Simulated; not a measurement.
# Au: vibrational heat capacity

Gold (Au), cubic, space group Fm3̄m (No. 225), with a = 4.045 Å. The phonons behind the curve were computed with LDA by linear response on a 4 × 4 × 4 mesh of wavevectors (a plane-wave cutoff of 871 eV and 16 × 16 × 16 k-points).

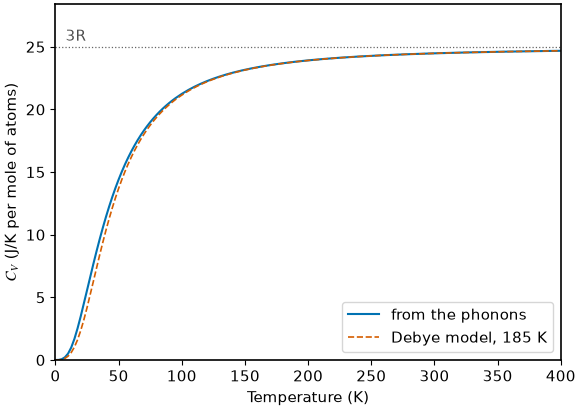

At 300 K the heat capacity is 24.5 J/K per mole of atoms, 98 % of the classical 3R = 24.9. It passes half of the classical value at 43 K. The highest phonon frequency is 160 cm⁻¹, which corresponds to 230 K: far below that temperature the stiffest modes are hardly excited. The dashed line is a Debye model with 185 K, taken from the second moment of the spectrum. It departs most near 28 K, where it is 1.4 J/K lower than the sum over the computed modes. All of this is harmonic, at constant volume.

Cost of the run (DFPT phonons, LDA, Au, 1 atom, k-mesh 16×16×16, cutoff 870.8 eV, q-mesh 4×4×4): 2 min of wall time on 4 threads of Intel Xeon Platinum 8375C at 2.90GHz (Ice Lake), shared host.
